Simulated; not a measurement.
# Sr₃As₂O₈: crystal structure

Sr₃As₂O₈ (space group R3̄m, No. 166), with a = 5.569 Å and c = 19.970 Å. The picture shows the structure after relaxing cell and atoms with PBEsol.

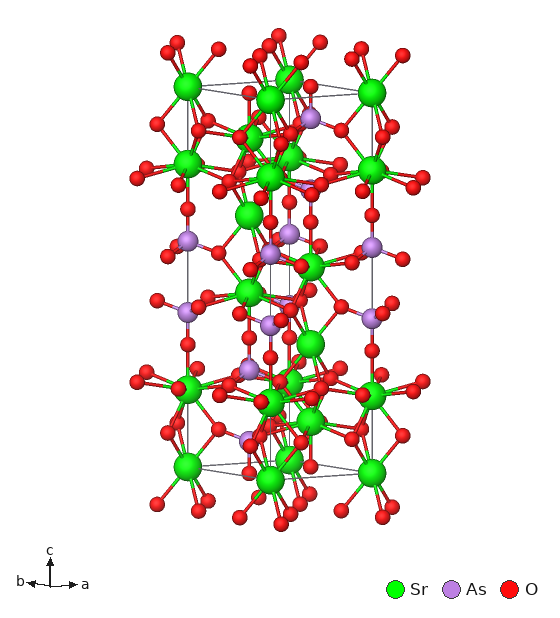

Atoms beyond the cell are drawn where they complete the neighbours of those inside.

Of the 9 Sr atoms in the cell, 3 have six O neighbours, 2.58 Å away. The other 6 have ten O neighbours, four at 2.37–2.60 Å and six at 2.84 Å. Each As has four O neighbours, 1.69–1.70 Å away, at the corners of a tetrahedron. No two AsO₄ tetrahedra have an atom in common. The bonds link all atoms into one three-dimensional net.

The conventional cell holds 3 formula units in 536.3 Å³, which makes a density of 5.02 g/cm³. The structure is taken as given: this run doesn't tell whether it is the form that the compound takes at room conditions.

Measured cost: 2.4 min on 1 thread of Arm Neoverse V2, shared host (cell relaxation, PBEsol, Sr3As2O8, 13 atoms, k-mesh 6×6×6, cutoff 420 eV).
